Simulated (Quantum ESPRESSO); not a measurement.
# CaO: infrared lines

Lime (CaO), cubic, space group Fm3̄m (No. 225), with a = 4.704 Å. Zone-centre modes computed with LDA in Quantum ESPRESSO (a plane-wave cutoff of 1252 eV and 8 × 8 × 8 k-points), at the computed lattice constants. Each line is drawn with a width of 12 cm⁻¹, chosen for the plot; the lines are those of transverse modes, and the longitudinal ones of polar modes lie higher.

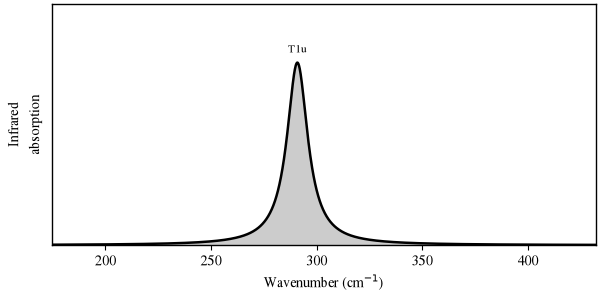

With two atoms in the primitive cell there are 3 optical modes. The two transverse ones lie at 290.9 cm⁻¹; the longitudinal one is lifted by its electric field.

Measured cost of this study's runs, whether or not they are used above (LDA, CaO, 2 atoms, k-mesh 8×8×8, cutoff 92 Ry), on shared hosts:

| program | run | q-mesh | hardware | wall time |
| --- | --- | --- | --- | --- |
| Quantum ESPRESSO's pw.x | SCF | – | 4 MPI ranks of Arm Neoverse V2 | 5.9 s |
| Quantum ESPRESSO's ph.x | phonons by linear response | 4×4×4 | 4 MPI ranks of Arm Neoverse V2 | 26 min |
| Quantum ESPRESSO's dynmat.x | zone-centre modes, IR and Raman | – | 1 thread of Arm Neoverse V2 | 0.46 s |

Each time is that of one step. Some steps read the files of earlier runs, which need not all be listed here.

[This study's Quantum ESPRESSO runs used version 7.5.]
